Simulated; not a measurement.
## Run report: C8H, geometry relaxation (part 1 of 3)

System: C8H (slab, 9 atoms in the cell).
Method: DFT PBEsol, scalar-relativistic, plane waves, PAW, no spin polarisation.

The structure derives from a Materials Project entry. The input holds or restrains some coordinates. Forces given for the steps count only the free coordinates. It belongs to a series of runs on one base structure; here: H put at a top C site. Figures and captions count atoms from 1; the log counts them from 0 in places.

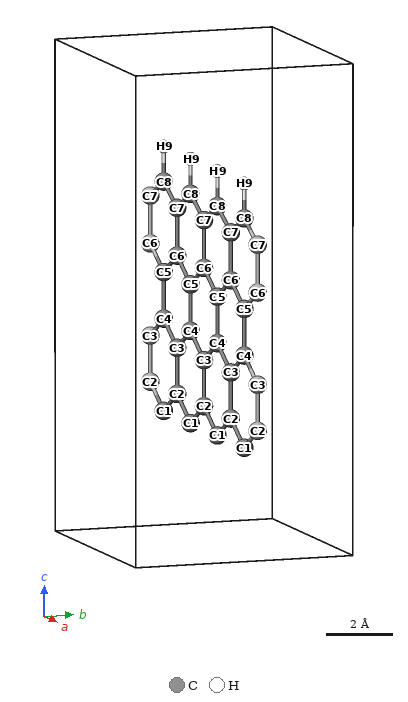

The starting structure (ball-and-stick view of the 3 repeat of the cell, with the vacuum cut short, seen slightly off an axis; neighbours outside the cell are drawn fainter; atoms are numbered from 1 in the order of the input). An atom can appear more than once, as a periodic image. Near neighbours in the periodic cell (some may lie outside the picture): C has 2 C at 1.42 Å; C has 3 C at 1.38 to 1.47 Å; C has 2 C at 1.38 Å and 1 H at 1.08 Å; H has 1 C at 1.08 Å.

The input
```yaml
crystal:
  lattice:
    - [2.458814022, 0.0, 0.0]
    - [0.0, 8.5228814198, 0.0]
    - [0.0, 0.0, 26.0979846874]
  atoms:
    - { symbol: C, position: [0.0, 0.0, 0.3256956467] }
    - { symbol: C, position: [0.5, 0.0, 0.3528930904] }
    - { symbol: C, position: [0.5, 0.0, 0.4072879777] }
    - { symbol: C, position: [0.0, 0.0, 0.4344854214] }
    - { symbol: C, position: [0.0, 0.0, 0.4894078329] }
    - { symbol: C, position: [0.5, 0.0, 0.5160372344] }
    - { symbol: C, position: [0.5, 0.0, 0.5724452402] }
    - { symbol: C, position: [0.0, 0.0, 0.5961494183] }
    - { symbol: H, position: [0.0, 0.0, 0.637531924] }
basis:
  ecutwfc: 420
kpoints:
  mp_grid: { grid: [12, 4, 1] }
hamiltonian:
  xc: pbesol
scf:
  occupations: { method: gaussian, width: 0.1 }
output:
  forces: true
  eigenvalues: true
  write_density: true
  write_potential: true
  elf: true
  volumetric_format: npy
relax:
  adjacent_minimum: "off"
  f_tol: 0.03
  max_steps: 70
  constraints: [{ sites: [0, 1, 2, 3] }]
efield:
  axis: 3
  dipole_correction: true
  ramp_width: 0.04
```

Hardware: 1 thread of Intel Xeon (Sapphire Rapids), 32 GiB of memory available, shared host.

Launched with:
```bash
dft run input.yaml --threads 1 --pin off --max-ram 2560MiB --backend cpu --events-out ev --progress --plain --runs-dir out
```

What the program printed
```
Engine: dft, x86_64-unknown-linux-gnu
Pseudopotentials: kind: paw
Pseudopotential: C, paw, valence charge 4, recommended cutoff 420 eV (normal), C.paw
Pseudopotential: H, paw, valence charge 1, recommended cutoff 420 eV (normal), H.paw
Functional definition: PBEsol
  exchange = pbesol_x
  correlation = pbesol_c
Crystal: 9 atoms, lattice volume = 546.914 Å³
Basis set: ecut = 420 eV, 10631 PW (Γ), exchange–correlation on 36×120×360 points (8 copies of the dense FFT grid, shifted against one another)
Bands: 26, of which v1, the nominal top of the filled ones, is band 17 counted from 1 (16 counted from 0)
Symmetry: 4 space group operations
Space group: Pmm2 (ITA 25), of the structure as read, at distance tolerance 8.2e-5 Å
k-points: 21 of 48
Non-local potential: C, projectors of the file, l = 0: 2, l = 1: 2, l = 2: 1
Non-local potential: H, projectors of the file, l = 0: 2, l = 1: 1
PAW form: soft (Blöchl's): semilocal exchange-correlation on the pseudo side does not see the compensation charge
PAW frozen core: C, regenerated for the run's functional, and the local potential with it (the file was generated under x = pbe(κ = 0.804, μ = 0.2195149727645171), c = pbe(β = 0.06672455060314922))
PAW one-centre angular grid: C, 110 points (default); XC on 64 Gauss nodes
PAW one-centre angular grid: H, 110 points (default); XC on 64 Gauss nodes
Initial density: superposition of atomic densities (neutral atoms: chi_scale 0, normalization atom), corrected by the library's trained network
Initial wavefunctions: pseudopotential atomic-orbital guess
Functional: x = pbesol(κ = 0.804, μ = 0.12345679012345678), c = pbesol(β = 0.046)
SCF iter   1: F=—  HF=-1985.433126 eV  |F-HF|=—  |Δ(HF+E_count)|=         —  Δρ=1.09e-2  dr2=1.89e0  ethr=1.77e-3  p=0.207 e·Å  D=6.85e-2 V/Å  ΔV_dip=-1.79 eV  dr2_dipole=4.99e-1  V_vac-E_F(+/−)=4.80/6.59 eV  ⟨swp⟩=11.0  Hψ=3898  notcnv=0  defer=12
efield: sawtooth ramp at fractional position 0.9616 (placed from the atoms, in the widest stretch of the axis that holds none; the zero of the levels goes with the place), width 0.0400; the density the first Hamiltonian is built on has a dipole p = 0.207 e·Å; the dipole correction subtracts the counter field D = 6.85e-2 V/Å, which shifts the + side's vacuum level by -1.79 eV against the − side's; the planar-averaged density in the ramp window peaks in size at 1.5e-5 e/Å³
preconditioner: auto → LDOS  [metal: Δε(μ)=0.067 eV  Ē_g=13.554 eV  σ=0.100 eV  W_gap=0.36  n_scr=54 (ndim 8)  ℏωp=9.1 eV  f_vac=0.786  D(μ)=4.25/eV (n_scr^D=22)  β→1.0]
SCF iter   2: F=—  HF=-1987.325595 eV  |F-HF|=—  |Δ(HF+E_count)|=    1.89e0  Δρ=1.99e-2  dr2=1.67e1  ethr=1.77e-3  p=0.704 e·Å  D=2.33e-1 V/Å  ΔV_dip=-6.08 eV  dr2_dipole=6.00e0  V_vac-E_F(+/−)=0.39/6.47 eV  ⟨swp⟩=4.5  Hψ=1457  notcnv=0  defer=67  recentre
SCF iter   3: F=—  HF=-1985.305962 eV  |F-HF|=—  |Δ(HF+E_count)|=    2.02e0  Δρ=5.61e-3  dr2=2.54e-1  ethr=1.77e-3  p=0.262 e·Å  D=8.68e-2 V/Å  ΔV_dip=-2.27 eV  dr2_dipole=1.42e-2  V_vac-E_F(+/−)=4.22/6.49 eV  ⟨swp⟩=3.8  Hψ=1414  notcnv=0  defer=66
SCF iter   4: F=—  HF=-1985.338372 eV  |F-HF|=—  |Δ(HF+E_count)|=   3.24e-2  Δρ=8.61e-3  dr2=1.60e0  ethr=7.69e-4  p=0.350 e·Å  D=1.16e-1 V/Å  ΔV_dip=-3.02 eV  dr2_dipole=3.43e-1  V_vac-E_F(+/−)=3.17/6.19 eV  ⟨swp⟩=3.4  Hψ=1076  notcnv=0  defer=78  recentre
SCF iter   5: F=—  HF=-1985.275417 eV  |F-HF|=—  |Δ(HF+E_count)|=   6.30e-2  Δρ=2.24e-3  dr2=7.37e-2  ethr=7.69e-4  p=0.315 e·Å  D=1.04e-1 V/Å  ΔV_dip=-2.72 eV  dr2_dipole=1.61e-2  V_vac-E_F(+/−)=3.42/6.15 eV  ⟨swp⟩=2.0  Hψ=574  notcnv=0  defer=78
SCF iter   6: F=—  HF=-1985.284445 eV  |F-HF|=—  |Δ(HF+E_count)|=   9.03e-3  Δρ=5.64e-3  dr2=8.03e-1  ethr=2.23e-4  p=0.283 e·Å  D=9.35e-2 V/Å  ΔV_dip=-2.44 eV  dr2_dipole=2.05e-1  V_vac-E_F(+/−)=3.62/6.06 eV  ⟨swp⟩=1.8  Hψ=707  notcnv=0  defer=78  recentre
SCF iter   7: F=—  HF=-1985.312012 eV  |F-HF|=—  |Δ(HF+E_count)|=   2.76e-2  Δρ=7.15e-3  dr2=1.88e0  ethr=2.23e-4  p=0.241 e·Å  D=7.98e-2 V/Å  ΔV_dip=-2.08 eV  dr2_dipole=5.19e-1  V_vac-E_F(+/−)=3.99/6.07 eV  ⟨swp⟩=3.0  Hψ=763  notcnv=0  defer=78
SCF iter   8: F=—  HF=-1985.293860 eV  |F-HF|=—  |Δ(HF+E_count)|=   1.82e-2  Δρ=6.05e-3  dr2=1.16e0  ethr=2.23e-4  p=0.247 e·Å  D=8.16e-2 V/Å  ΔV_dip=-2.13 eV  dr2_dipole=3.28e-1  V_vac-E_F(+/−)=3.95/6.08 eV  ⟨swp⟩=2.2  Hψ=809  notcnv=0  defer=78
SCF iter   9: F=—  HF=-1985.270811 eV  |F-HF|=—  |Δ(HF+E_count)|=   2.30e-2  Δρ=1.23e-3  dr2=2.84e-2  ethr=2.23e-4  p=0.248 e·Å  D=8.19e-2 V/Å  ΔV_dip=-2.14 eV  dr2_dipole=3.80e-3  V_vac-E_F(+/−)=3.90/6.04 eV  ⟨swp⟩=1.8  Hψ=553  notcnv=0  defer=78
SCF iter  10: F=—  HF=-1985.268191 eV  |F-HF|=—  |Δ(HF+E_count)|=   2.62e-3  Δρ=9.14e-4  dr2=2.67e-2  ethr=8.62e-5  p=0.242 e·Å  D=8.00e-2 V/Å  ΔV_dip=-2.09 eV  dr2_dipole=6.78e-3  V_vac-E_F(+/−)=3.92/6.01 eV  ⟨swp⟩=1.9  Hψ=587  notcnv=0  defer=78
SCF iter  11: F=—  HF=-1985.267480 eV  |F-HF|=—  |Δ(HF+E_count)|=   7.12e-4  Δρ=6.91e-4  dr2=1.30e-2  ethr=8.09e-5  p=0.241 e·Å  D=7.96e-2 V/Å  ΔV_dip=-2.08 eV  dr2_dipole=4.25e-3  V_vac-E_F(+/−)=3.93/6.01 eV  ⟨swp⟩=1.0  Hψ=540  notcnv=0  defer=79
SCF iter  12: F=—  HF=-1985.267447 eV  |F-HF|=—  |Δ(HF+E_count)|=   3.27e-5  Δρ=4.79e-4  dr2=6.58e-3  ethr=3.95e-5  p=0.243 e·Å  D=8.03e-2 V/Å  ΔV_dip=-2.09 eV  dr2_dipole=2.01e-3  V_vac-E_F(+/−)=3.93/6.02 eV  ⟨swp⟩=1.3  Hψ=542  notcnv=0  defer=79
SCF iter  13: F=—  HF=-1985.267194 eV  |F-HF|=—  |Δ(HF+E_count)|=   2.53e-4  Δρ=8.03e-5  dr2=1.55e-4  ethr=1.99e-5  p=0.247 e·Å  D=8.16e-2 V/Å  ΔV_dip=-2.13 eV  dr2_dipole=3.49e-5  V_vac-E_F(+/−)=3.92/6.04 eV  ⟨swp⟩=1.1  Hψ=474  notcnv=0  defer=79
SCF iter  14: F=-1985.267192 eV  HF=-1985.267193 eV  |F-HF|=1.14e-6  |Δ(HF+E_count)|=   1.11e-6  Δρ=1.69e-5  dr2=2.92e-6  ethr=6.82e-8  p=0.247 e·Å  D=8.17e-2 V/Å  ΔV_dip=-2.13 eV  dr2_dipole=6.91e-7  V_vac-E_F(+/−)=3.92/6.05 eV  ⟨swp⟩=25.5  Hψ=6036  notcnv=0
SCF 1 converged in 14 iterations: F = -1985.267192 eV  dr2 = 2.92e-6
  greatest PAW one-centre occupation: 0.698 electrons in one spin orbital (limit 2), on the C atom at site 0 (counted from 0), in its partial waves of l = 0
relax step   1: F+E_penalty+E_count = -1985.26719179 eV  Δ(F+E_penalty+E_count) = +0.000e0 eV  max|allowed force component| = 2.908e0 eV/Å  Δτ_max = 0.0000 Å  (14 SCF iters, dr2 threshold 2.25e-5 eV, accepted)
Initial density: handed on by an earlier stage of this run
Initial wavefunctions: those handed on with the density
iter 1 solved again at ethr=1.65e-3 eV; its pass at ethr=3.10e-3 eV (dr2=5.46e-1 eV) is discarded
SCF iter   1: F=—  HF=-1985.343294 eV  |F-HF|=—  |Δ(HF+E_count)|=         —  Δρ=4.30e-3  dr2=5.42e-1  ethr=1.65e-3  p=0.247 e·Å  D=8.17e-2 V/Å  ΔV_dip=-2.13 eV  dr2_dipole=1.55e-1  V_vac-E_F(+/−)=3.89/6.02 eV  ⟨swp⟩=1.0  Hψ=1669  notcnv=0  defer=72
efield: sawtooth ramp at fractional position 0.9616 (handed on by an earlier solve), width 0.0400; the density the first Hamiltonian is built on has a dipole p = 0.247 e·Å; the dipole correction subtracts the counter field D = 8.17e-2 V/Å, which shifts the + side's vacuum level by -2.13 eV against the − side's; the planar-averaged density in the ramp window peaks in size at 5.9e-7 e/Å³
preconditioner: auto → LDOS  [metal: Δε(μ)=0.099 eV  Ē_g=13.412 eV  σ=0.100 eV  W_gap=0.46  n_scr=54 (ndim 8)  ℏωp=9.1 eV  f_vac=0.795  D(μ)=6.76/eV (n_scr^D=40)  β→1.0]
SCF iter   2: F=—  HF=-1985.321925 eV  |F-HF|=—  |Δ(HF+E_count)|=   2.14e-2  Δρ=1.13e-3  dr2=3.23e-2  ethr=1.64e-3  p=0.253 e·Å  D=8.38e-2 V/Å  ΔV_dip=-2.19 eV  dr2_dipole=8.20e-3  V_vac-E_F(+/−)=3.87/6.06 eV  ⟨swp⟩=1.9  Hψ=535  notcnv=0  defer=72
SCF iter   3: F=—  HF=-1985.331984 eV  |F-HF|=—  |Δ(HF+E_count)|=   1.01e-2  Δρ=5.31e-4  dr2=4.16e-3  ethr=9.80e-5  p=0.255 e·Å  D=8.44e-2 V/Å  ΔV_dip=-2.20 eV  dr2_dipole=8.05e-4  V_vac-E_F(+/−)=3.85/6.05 eV  ⟨swp⟩=2.0  Hψ=737  notcnv=0  defer=77
SCF iter   4: F=—  HF=-1985.332016 eV  |F-HF|=—  |Δ(HF+E_count)|=   3.29e-5  Δρ=2.18e-4  dr2=5.26e-4  ethr=1.26e-5  p=0.254 e·Å  D=8.39e-2 V/Å  ΔV_dip=-2.19 eV  dr2_dipole=9.41e-5  V_vac-E_F(+/−)=3.86/6.05 eV  ⟨swp⟩=1.7  Hψ=543  notcnv=0  defer=77
SCF iter   5: F=-1985.332082 eV  HF=-1985.332100 eV  |F-HF|=1.79e-5  |Δ(HF+E_count)|=   8.32e-5  Δρ=7.46e-5  dr2=4.42e-5  ethr=3.03e-7  p=0.254 e·Å  D=8.40e-2 V/Å  ΔV_dip=-2.19 eV  dr2_dipole=2.75e-7  V_vac-E_F(+/−)=3.86/6.05 eV  ⟨swp⟩=21.4  Hψ=5889  notcnv=0
SCF 2 converged in 5 iterations: F = -1985.332082 eV  dr2 = 4.42e-5
relax step   2: F+E_penalty+E_count = -1985.33208175 eV  Δ(F+E_penalty+E_count) = -6.489e-2 eV  max|allowed force component| = 1.503e0 eV/Å  Δτ_max = 0.0340 Å  (5 SCF iters, dr2 threshold 1.00e-4 eV, accepted)
iter 1 solved again at ethr=9.14e-4 eV; its pass at ethr=3.10e-3 eV (dr2=3.02e-1 eV) is discarded
SCF iter   1: F=—  HF=-1985.358524 eV  |F-HF|=—  |Δ(HF+E_count)|=         —  Δρ=3.60e-3  dr2=2.97e-1  ethr=9.14e-4  p=0.254 e·Å  D=8.40e-2 V/Å  ΔV_dip=-2.19 eV  dr2_dipole=8.48e-2  V_vac-E_F(+/−)=3.84/6.03 eV  ⟨swp⟩=1.0  Hψ=1692  notcnv=0  defer=76
efield: sawtooth ramp at fractional position 0.9616 (handed on by an earlier solve), width 0.0400; the density the first Hamiltonian is built on has a dipole p = 0.254 e·Å; the dipole correction subtracts the counter field D = 8.40e-2 V/Å, which shifts the + side's vacuum level by -2.19 eV against the − side's; the planar-averaged density in the ramp window peaks in size at 7.4e-7 e/Å³
preconditioner: auto → LDOS  [metal: Δε(μ)=0.098 eV  Ē_g=13.434 eV  σ=0.100 eV  W_gap=0.48  n_scr=54 (ndim 8)  ℏωp=9.1 eV  f_vac=0.795  D(μ)=7.26/eV (n_scr^D=40)  β→1.0]
SCF iter   2: F=—  HF=-1985.342495 eV  |F-HF|=—  |Δ(HF+E_count)|=   1.60e-2  Δρ=1.01e-3  dr2=7.30e-3  ethr=9.01e-4  p=0.262 e·Å  D=8.66e-2 V/Å  ΔV_dip=-2.26 eV  dr2_dipole=7.15e-4  V_vac-E_F(+/−)=3.80/6.06 eV  ⟨swp⟩=2.1  Hψ=540  notcnv=0  defer=76
SCF iter   3: F=—  HF=-1985.348267 eV  |F-HF|=—  |Δ(HF+E_count)|=   5.77e-3  Δρ=7.41e-4  dr2=4.66e-3  ethr=2.21e-5  p=0.260 e·Å  D=8.60e-2 V/Å  ΔV_dip=-2.25 eV  dr2_dipole=5.10e-4  V_vac-E_F(+/−)=3.81/6.05 eV  ⟨swp⟩=2.0  Hψ=913  notcnv=0  defer=77
SCF iter   4: F=—  HF=-1985.348172 eV  |F-HF|=—  |Δ(HF+E_count)|=   9.46e-5  Δρ=4.17e-4  dr2=2.55e-3  ethr=1.41e-5  p=0.260 e·Å  D=8.60e-2 V/Å  ΔV_dip=-2.24 eV  dr2_dipole=4.72e-4  V_vac-E_F(+/−)=3.81/6.05 eV  ⟨swp⟩=2.4  Hψ=749  notcnv=0  defer=77
SCF iter   5: F=—  HF=-1985.348182 eV  |F-HF|=—  |Δ(HF+E_count)|=   9.45e-6  Δρ=1.23e-4  dr2=1.56e-4  ethr=7.73e-6  p=0.260 e·Å  D=8.60e-2 V/Å  ΔV_dip=-2.24 eV  dr2_dipole=8.77e-6  V_vac-E_F(+/−)=3.81/6.05 eV  ⟨swp⟩=1.1  Hψ=485  notcnv=0  defer=77
SCF iter   6: F=-1985.348227 eV  HF=-1985.348232 eV  |F-HF|=5.21e-6  |Δ(HF+E_count)|=   4.99e-5  Δρ=3.82e-5  dr2=1.33e-5  ethr=3.03e-7  p=0.260 e·Å  D=8.60e-2 V/Å  ΔV_dip=-2.24 eV  dr2_dipole=1.29e-9  V_vac-E_F(+/−)=3.81/6.05 eV  ⟨swp⟩=20.3  Hψ=5958  notcnv=0
SCF 3 converged in 6 iterations: F = -1985.348227 eV  dr2 = 1.33e-5
relax step   3: F+E_penalty+E_count = -1985.34822651 eV  Δ(F+E_penalty+E_count) = -1.614e-2 eV  max|allowed force component| = 4.356e-1 eV/Å  Δτ_max = 0.0349 Å  (6 SCF iters, dr2 threshold 1.00e-4 eV, accepted)
iter 1 solved again at ethr=1.01e-4 eV; its pass at ethr=3.10e-3 eV (dr2=3.34e-2 eV) is discarded
SCF iter   1: F=—  HF=-1985.355908 eV  |F-HF|=—  |Δ(HF+E_count)|=         —  Δρ=2.09e-3  dr2=3.12e-2  ethr=1.01e-4  p=0.260 e·Å  D=8.60e-2 V/Å  ΔV_dip=-2.24 eV  dr2_dipole=3.86e-3  V_vac-E_F(+/−)=3.80/6.05 eV  ⟨swp⟩=2.0  Hψ=1735  notcnv=0  defer=77
efield: sawtooth ramp at fractional position 0.9616 (handed on by an earlier solve), width 0.0400; the density the first Hamiltonian is built on has a dipole p = 0.260 e·Å; the dipole correction subtracts the counter field D = 8.60e-2 V/Å, which shifts the + side's vacuum level by -2.24 eV against the − side's; the planar-averaged density in the ramp window peaks in size at 5.8e-7 e/Å³
preconditioner: auto → LDOS  [metal: Δε(μ)=0.078 eV  Ē_g=13.359 eV  σ=0.100 eV  W_gap=0.42  n_scr=54 (ndim 8)  ℏωp=9.1 eV  f_vac=0.794  D(μ)=7.13/eV (n_scr^D=40)  β→1.0]
SCF iter   2: F=—  HF=-1985.351093 eV  |F-HF|=—  |Δ(HF+E_count)|=   4.81e-3  Δρ=7.53e-4  dr2=3.56e-3  ethr=9.45e-5  p=0.259 e·Å  D=8.56e-2 V/Å  ΔV_dip=-2.23 eV  dr2_dipole=9.46e-5  V_vac-E_F(+/−)=3.82/6.05 eV  ⟨swp⟩=2.1  Hψ=842  notcnv=0  defer=77
SCF iter   3: F=—  HF=-1985.351473 eV  |F-HF|=—  |Δ(HF+E_count)|=   3.80e-4  Δρ=2.85e-4  dr2=6.84e-4  ethr=1.08e-5  p=0.262 e·Å  D=8.65e-2 V/Å  ΔV_dip=-2.26 eV  dr2_dipole=3.41e-5  V_vac-E_F(+/−)=3.80/6.05 eV  ⟨swp⟩=2.0  Hψ=906  notcnv=0  defer=77
SCF iter   4: F=—  HF=-1985.351419 eV  |F-HF|=—  |Δ(HF+E_count)|=   5.46e-5  Δρ=1.04e-4  dr2=1.19e-4  ethr=2.07e-6  p=0.262 e·Å  D=8.66e-2 V/Å  ΔV_dip=-2.26 eV  dr2_dipole=3.48e-6  V_vac-E_F(+/−)=3.79/6.06 eV  ⟨swp⟩=2.4  Hψ=775  notcnv=0  defer=77
SCF iter   5: F=—  HF=-1985.351431 eV  |F-HF|=—  |Δ(HF+E_count)|=   1.21e-5  Δρ=7.03e-5  dr2=6.27e-5  ethr=3.60e-7  p=0.262 e·Å  D=8.66e-2 V/Å  ΔV_dip=-2.26 eV  dr2_dipole=5.52e-6  V_vac-E_F(+/−)=3.80/6.06 eV  ⟨swp⟩=1.1  Hψ=508  notcnv=0  defer=77
SCF iter   6: F=—  HF=-1985.351443 eV  |F-HF|=—  |Δ(HF+E_count)|=   1.16e-5  Δρ=4.95e-5  dr2=1.99e-5  ethr=1.90e-7  p=0.262 e·Å  D=8.65e-2 V/Å  ΔV_dip=-2.26 eV  dr2_dipole=8.14e-7  V_vac-E_F(+/−)=3.80/6.06 eV  ⟨swp⟩=1.0  Hψ=485  notcnv=0  defer=77
SCF iter   7: F=-1985.351455 eV  HF=-1985.351454 eV  |F-HF|=5.22e-7  |Δ(HF+E_count)|=   1.17e-5  Δρ=1.48e-5  dr2=2.22e-6  ethr=4.83e-8  p=0.262 e·Å  D=8.65e-2 V/Å  ΔV_dip=-2.26 eV  dr2_dipole=2.90e-8  V_vac-E_F(+/−)=3.80/6.06 eV  ⟨swp⟩=19.7  Hψ=5319  notcnv=0
SCF 4 converged in 7 iterations: F = -1985.351455 eV  dr2 = 2.22e-6
relax step   4: F+E_penalty+E_count = -1985.35145483 eV  Δ(F+E_penalty+E_count) = -3.228e-3 eV  max|allowed force component| = 8.955e-2 eV/Å  Δτ_max = 0.0284 Å  (7 SCF iters, dr2 threshold 1.59e-5 eV, accepted)
```

The PBEsol relaxation behind this (9 atoms in its input) needed 2.4 min of wall time on one thread of Intel Xeon Platinum 8488C (Sapphire Rapids). The machine was shared with other jobs. The program was a development build.
